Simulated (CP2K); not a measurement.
# revPBE-D3(BJ)/TZV2P-MOLOPT-PBE-GTH (core potential) run of C2H4S (thiirane)

What is the vertical ionisation energy of C2H4S (thiirane) at revPBE-D3(BJ)/TZV2P-MOLOPT-PBE-GTH (core potential)? 

The calculation is run with CP2K 2026.2.

**Experimental background.**

From NIST CCCBDB, for the gas: dipole moment 1.85 D.

The runs below are set against these values where they give the same quantity.

**1. The structure to begin with**

The species is C2H4S (7 atoms), meant as a singlet with charge 0. SMILES: `C1CS1`. Geometry: relaxed at PBE0-D4/def2-TZVP.

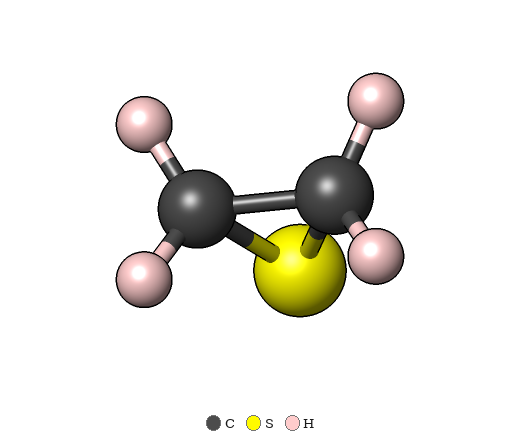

The structure, seen from a chosen angle (carbon dark grey, sulfur yellow, hydrogen pink).

**2. The energy at revPBE-D3(BJ)/TZV2P-MOLOPT-PBE-GTH (core potential)**

Input file gas.inp:

```
&GLOBAL
 PROJECT_NAME gas
 RUN_TYPE ENERGY
 PRINT_LEVEL MEDIUM
&END GLOBAL

&FORCE_EVAL
 METHOD QS
 &DFT
  BASIS_SET_FILE_NAME BASIS_MOLOPT_UZH
  POTENTIAL_FILE_NAME POTENTIAL_UZH
  CHARGE 0
  MULTIPLICITY 1
  &QS
   METHOD GPW
   EPS_DEFAULT 1.0E-10
  &END QS
  &MGRID
   CUTOFF 400
   REL_CUTOFF 50
   NGRIDS 4
  &END MGRID
  &POISSON
   PERIODIC NONE
   POISSON_SOLVER MULTIPOLE
  &END POISSON
  &SCF
   SCF_GUESS ATOMIC
   EPS_SCF 1.0E-06
   MAX_SCF 40
   &OT ON
    MINIMIZER DIIS
    PRECONDITIONER FULL_SINGLE_INVERSE
   &END OT
   &OUTER_SCF
    EPS_SCF 1.0E-06
    MAX_SCF 5
   &END OUTER_SCF
  &END SCF
  &XC
   &XC_FUNCTIONAL
    &PBE
     PARAMETRIZATION REVPBE
    &END PBE
   &END XC_FUNCTIONAL
   &VDW_POTENTIAL
    POTENTIAL_TYPE PAIR_POTENTIAL
    &PAIR_POTENTIAL
     TYPE DFTD3(BJ)
     PARAMETER_FILE_NAME dftd3.dat
     REFERENCE_FUNCTIONAL revPBE
     R_CUTOFF 15
    &END PAIR_POTENTIAL
   &END VDW_POTENTIAL
  &END XC
  &PRINT
   &MOMENTS
    PERIODIC F
    REFERENCE COM
    MAX_MOMENT 1
   &END MOMENTS
   &MO_CUBES
    NLUMO 1
    NHOMO -1
    WRITE_CUBE F
   &END MO_CUBES
   &HIRSHFELD OFF
   &END HIRSHFELD
  &END PRINT
 &END DFT
 &SUBSYS
  &CELL
   ABC [angstrom] 9.5 9 9.5
   PERIODIC NONE
  &END CELL
  &COORD
   C     -0.515770     0.123480    -0.520180
   C      0.600760    -0.036080     0.435470
   S     -0.898110    -0.923600     0.895080
   H     -0.448740    -0.388430    -1.473330
   H     -1.032050     1.076250    -0.547280
   H      0.855300     0.806520     1.068140
   H      1.438610    -0.658150     0.142080
  &END COORD
  &TOPOLOGY
   &CENTER_COORDINATES
   &END CENTER_COORDINATES
  &END TOPOLOGY
  &KIND C
   BASIS_SET TZV2P-MOLOPT-PBE-GTH-q4
   POTENTIAL GTH-PBE-q4
  &END KIND
  &KIND S
   BASIS_SET TZV2P-MOLOPT-PBE-GTH-q6
   POTENTIAL GTH-PBE-q6
  &END KIND
  &KIND H
   BASIS_SET TZV2P-MOLOPT-PBE-GTH-q1
   POTENTIAL GTH-PBE-q1
  &END KIND
 &END SUBSYS
&END FORCE_EVAL
```

Launch:

```
OMP_NUM_THREADS=1 cp2k.psmp -i gas.inp > gas.out 2>&1
```

The log of the run, shortened:

```text
CP2K| version string:                                       CP2K version 2026.2
[...]
 GLOBAL| Method name                                                        CP2K
[...]
 GLOBAL| Run type                                                         ENERGY
[...]
 DFT| Spin restricted Kohn-Sham (RKS) calculation                            RKS
 DFT| Multiplicity                                                             1
[...]
 DFT| Charge                                                                   0
[...]
 FUNCTIONAL| PBE:
[...]
 QS| Method:                                                                 GPW
[...]
 QS| Density cutoff [a.u.]:                                                200.0
[...]
 QS| Relative density cutoff [a.u.]:                                        25.0
[...]
                             - Atoms:                                          7
[...]
                             - Spherical basis functions:                    143
[...]
 Number of electrons:                                                         18
[...]
     1 OT DIIS     0.80E-01    0.8     0.15229306       -21.4938219399 -2.15E+01
[...]
    27 OT DIIS     0.80E-01    0.9     0.00000081       -23.9863020007 -2.88E-10
  *** SCF run converged in    27 steps ***
[...]
  Overlap energy of the core charge distribution:               0.00000154622075
  Self energy of the core charge distribution:                -56.46158103300314
  Core Hamiltonian energy:                                     15.79101389396394
  Hartree energy:                                              23.91392002748767
  Exchange-correlation energy:                                 -7.21773639095861
  Dispersion energy:                                           -0.01192004441618
  Total energy:                                               -23.98630200070556
[...]
                     Mulliken Population Analysis
 #  Atom  Element  Kind  Atomic population                           Net charge
       1     C        1          3.798244                              0.201756
       2     C        1          3.798588                              0.201412
       3     S        2          6.400788                             -0.400788
       4     H        3          1.000794                             -0.000794
       5     H        3          1.000287                             -0.000287
       6     H        3          1.000458                             -0.000458
       7     H        3          1.000841                             -0.000841
 # Total charge                             18.000000                 -0.000000
[...]
  Dipole moment [Debye]
    X=  0.1034111E+01 Y=  0.1074285E+01 Z= -0.1033365E+01  Total=      1.8141989
[...]
 HOMO - LUMO gap [eV] :    4.615914
 ENERGY| Total FORCE_EVAL ( QS ) energy [hartree]            -23.986302000705564
[...]
```

It took 25 s on 1 thread of Arm Neoverse V2, shared host; peak memory 0.74 GiB.

**3. The doublet cation, same level**

Input file job.inp:

```
&GLOBAL
    PROJECT_NAME job
    RUN_TYPE ENERGY
    PRINT_LEVEL MEDIUM
&END GLOBAL

&FORCE_EVAL
    METHOD QS
    &DFT
        BASIS_SET_FILE_NAME BASIS_MOLOPT_UZH
        POTENTIAL_FILE_NAME POTENTIAL_UZH
        CHARGE 1
        MULTIPLICITY 2
        UNRESTRICTED_KOHN_SHAM T
        &QS
            METHOD GPW
            EPS_DEFAULT 1.0E-10
        &END QS
        &MGRID
            CUTOFF 400
            REL_CUTOFF 50
            NGRIDS 4
        &END MGRID
        &POISSON
            PERIODIC NONE
            POISSON_SOLVER MULTIPOLE
        &END POISSON
        &SCF
            SCF_GUESS ATOMIC
            EPS_SCF 1.0E-06
            MAX_SCF 40
            &OT
                MINIMIZER DIIS
                PRECONDITIONER FULL_SINGLE_INVERSE
            &END OT
            &OUTER_SCF
                EPS_SCF 1.0E-06
                MAX_SCF 8
            &END OUTER_SCF
        &END SCF
        &XC
            &XC_FUNCTIONAL
                &PBE
                    PARAMETRIZATION REVPBE
                &END PBE
            &END XC_FUNCTIONAL
            &VDW_POTENTIAL
                POTENTIAL_TYPE PAIR_POTENTIAL
                &PAIR_POTENTIAL
                    TYPE DFTD3(BJ)
                    PARAMETER_FILE_NAME dftd3.dat
                    REFERENCE_FUNCTIONAL revPBE
                    R_CUTOFF 15
                &END PAIR_POTENTIAL
            &END VDW_POTENTIAL
        &END XC
        &PRINT
            &MOMENTS
                PERIODIC F
                REFERENCE COM
                MAX_MOMENT 1
            &END MOMENTS
            &MO_CUBES
                NLUMO 5
                NHOMO -1
                WRITE_CUBE F
            &END MO_CUBES
            &HIRSHFELD OFF
            &END HIRSHFELD
        &END PRINT
    &END DFT
    &SUBSYS
        &CELL
            ABC 9.5 9 9.5
            PERIODIC NONE
        &END CELL
        &COORD
            UNIT bohr
            C     -0.9746640     0.2333434    -0.9829977
            C      1.1352719    -0.0681813     0.8229190
            S     -1.6971819    -1.7453510     1.6914561
            H     -0.8479957    -0.7340263    -2.7841902
            H     -1.9502918     2.0338177    -1.0342093
            H      1.6162828     1.5241019     2.0184921
            H      2.7185789    -1.2437232     0.2684923
        &END COORD
        &TOPOLOGY
            &CENTER_COORDINATES
            &END CENTER_COORDINATES
        &END TOPOLOGY
        &KIND C
            BASIS_SET TZV2P-MOLOPT-PBE-GTH-q4
            POTENTIAL GTH-PBE-q4
        &END KIND
        &KIND S
            BASIS_SET TZV2P-MOLOPT-PBE-GTH-q6
            POTENTIAL GTH-PBE-q6
        &END KIND
        &KIND H
            BASIS_SET TZV2P-MOLOPT-PBE-GTH-q1
            POTENTIAL GTH-PBE-q1
        &END KIND
    &END SUBSYS
&END FORCE_EVAL
```

Launch:

```
OMP_NUM_THREADS=1 cp2k.psmp -i job.inp -o job.out
```

The log of the run, shortened:

```text
CP2K| version string:                                       CP2K version 2026.2
[...]
 GLOBAL| Method name                                                        CP2K
[...]
 GLOBAL| Run type                                                         ENERGY
[...]
 DFT| Spin unrestricted (spin-polarized) Kohn-Sham calculation               UKS
 DFT| Multiplicity                                                             2
[...]
 DFT| Charge                                                                   1
[...]
 FUNCTIONAL| PBE:
[...]
 QS| Method:                                                                 GPW
[...]
 QS| Density cutoff [a.u.]:                                                200.0
[...]
 QS| Relative density cutoff [a.u.]:                                        25.0
[...]
                             - Atoms:                                          7
[...]
                             - Spherical basis functions:                    143
[...]
 Number of electrons:                                                          9
[...]
     1 OT DIIS     0.80E-01    1.4     0.08366617       -20.9647177078 -2.10E+01
[...]
     3 OT DIIS     0.80E-01    1.4     0.00000089       -23.6628112314 -3.57E-09
  *** SCF run converged in     3 steps ***
[...]
  Overlap energy of the core charge distribution:               0.00000154622126
  Self energy of the core charge distribution:                -56.46158103300314
  Core Hamiltonian energy:                                     15.50025891129965
  Hartree energy:                                              24.23228903674222
  Exchange-correlation energy:                                 -6.92185964821041
  Dispersion energy:                                           -0.01192004446577
  Total energy:                                               -23.66281123141619
[...]
  Dipole moment [Debye]
    X=  0.7472463E+00 Y=  0.7722982E+00 Z= -0.7435863E+00  Total=      1.3068061
[...]
 HOMO - LUMO gap [eV] :    2.689545
 ENERGY| Total FORCE_EVAL ( QS ) energy [hartree]            -23.662811231416185
[...]
```

Wall time 65 s (1 thread of Arm Neoverse V2, shared host); peak memory 0.93 GiB.

**4. Results**

Level: revPBE-D3(BJ)/TZV2P-MOLOPT-PBE-GTH (core potential).

| quantity | value |
| --- | --- |
| singlet C2H4S: total energy | -23.98630 Eh |
| singlet C2H4S: dipole moment | 1.81 D |
| singlet C2H4S: HOMO energy | -5.21 eV |
| singlet C2H4S: LUMO energy | -0.60 eV |
| singlet C2H4S: HOMO–LUMO gap | 4.62 eV |
| singlet C2H4S: dispersion energy | -31.30 kJ/mol |
| doublet cation: total energy | -23.66281 Eh |
| doublet cation: HOMO energy (highest over α and β) | -14.29 eV |
| doublet cation: LUMO energy (lowest over α and β) | -12.24 eV |
| doublet cation: dispersion energy | -31.30 kJ/mol |
| doublet cation: ⟨S²⟩ | 0.756 |
| vertical ionisation energy (to the doublet cation) | 8.803 eV |

In words: Removing an electron at fixed nuclei costs 8.80 eV (849 kJ/mol). −ε(HOMO) before ionisation, 5.21 eV, is 3.59 eV below this ionisation energy. At revPBE-D3(BJ)/TZV2P-MOLOPT-PBE-GTH: Experiment gives 1.85 D for the dipole moment (NIST CCCBDB), so the computed value is 0.04 D (1.9 %) too low.
